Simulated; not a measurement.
# Single-point calculation of CH₃LiOSe

- system: CH₃LiOSe
- method: RKS PBE-D4/def2-TZVPP

The geometry is a minimum found at another level. The geometry comes from this level: PBE0-D4/def2-TZVP.

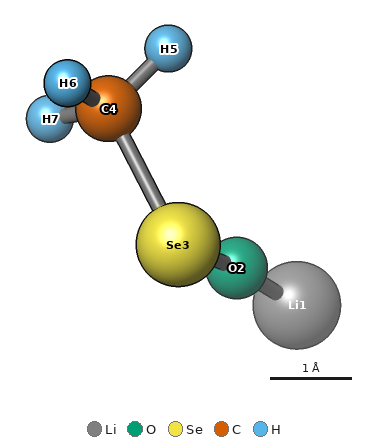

**Figure 1.** The structure as given in the input (ball-and-stick view, seen at a tilt; atoms are numbered from 1 in the order of the input). Sticks mark near contacts.

Input file
```yaml
crystal:
  periodic: [false, false, false]
  atoms:
    - {symbol: Li, position_ang: [-2.074101, 1.954641, -1.349340]}
    - {symbol: O, position_ang: [-0.876929, 0.912570, -1.166057]}
    - {symbol: Se, position_ang: [0.455539, -0.211171, -1.218341]}
    - {symbol: C, position_ang: [0.595229, -0.602384, 0.673907]}
    - {symbol: H, position_ang: [0.818927, 0.309346, 1.228750]}
    - {symbol: H, position_ang: [1.414078, -1.314824, 0.797638]}
    - {symbol: H, position_ang: [-0.332743, -1.048168, 1.033452]}
basis:
  gaussian: {orbitals: def2-TZVPP}
hamiltonian: {xc: pbe, dispersion: d4}
```

Hardware: 2 threads of Arm Neoverse V2, 23 GiB of memory available, shared host.

Command:
```bash
dft run in.yaml --threads 2 --pin off --events-out ev --progress --plain --max-ram 4352MiB
```

Log
```
Functional definition: PBE
  name "PBE"
  cite "Perdew, Burke & Ernzerhof, Phys. Rev. Lett. 77, 3865 (1996) doi:10.1103/PhysRevLett.77.3865"
  parent pbe
  parameter kappa = 0.804
  parameter beta = 0.06672455060314922
  exchange = pbe_x(kappa = kappa, mu = beta*pi^2/3)
  correlation = pbe_c(beta = beta)
1040 factors; their error is unknown
mean field evaluation 1: about -68657.6970 eV, gradient 9.6e1 eV
mean field evaluation 2: about -68498.7719 eV, gradient 2.1e2 eV
mean field evaluation 4: about -68673.6622 eV, gradient 2.3e1 eV
mean field evaluation 8: about -68675.0343 eV, gradient 4.0e-1 eV
mean field evaluation 16: about -68674.9954 eV, gradient 6.5e-5 eV
mean field -68674.99541630 eV, -2523.7595319653 hartree, gradient 6.5e-5 eV, S^2 0.000000; 0 other end points of the search recorded, 0 dependent functions left out
reference -68674.99546000 eV, -2523.7595335714 hartree; 27, 27 occupied and 144, 144 virtual orbitals, 1040 factors
Total energy: -68675.12400859 eV, -2523.7642576448 hartree
```

Key numbers

- outcome: converged
- total energy: −68675.1240 eV
- mean-field energy: −68674.9955 eV
- dispersion energy: −0.1285 eV
- SCF solution under orbital rotations: stable
- wall time: 2.2 s (CPU time 4.1 s)
- peak memory: 0.18 GiB
